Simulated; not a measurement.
# Dielectric function of CuCl

Nantokite (CuCl) in the cubic space group F4̄3m, a = 5.406 Å. The program computed the response with LDA, from independent transitions between the bands, on a mesh of 12 × 12 × 12 k-points with the bands interpolated in between, with Gaussian lines of 0.17 eV full width.

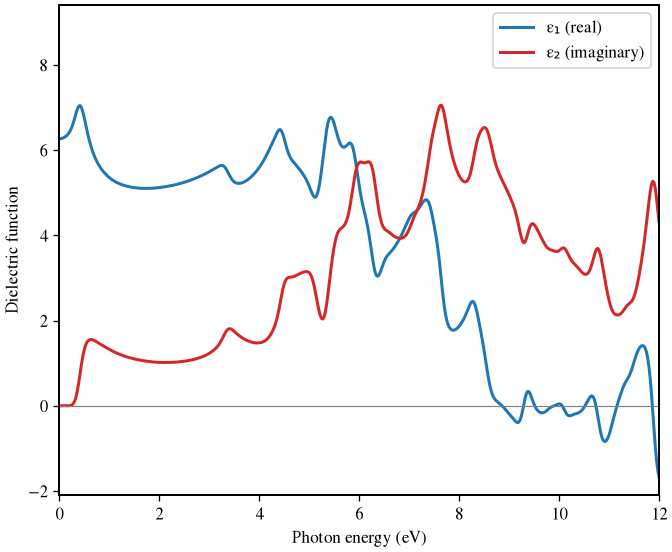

The curve of ε₁ starts from ε∞ = 6.27, which gives a refractive index of 2.50 for light well below the gap. ε₂ is largest at 7.7 eV, where it reaches 7.05, with further clear peaks at 6.2, 8.5 and 9.5 eV. The smallest vertical gap is 0.40 eV; what little ε₂ shows below it comes from the line width.

Excitons are missing, so measured absorption is stronger near its onset. Local fields are left out too. LDA as a rule gives too small a gap, so direct absorption probably starts at a higher energy in the real crystal.

The run (SCF, optical response and bands, LDA, CuCl, 2 atoms, k-mesh 7×7×7, cutoff 420 eV, dense mesh 12×12×12) took 18 s on 4 threads of Arm Neoverse N1, shared host.
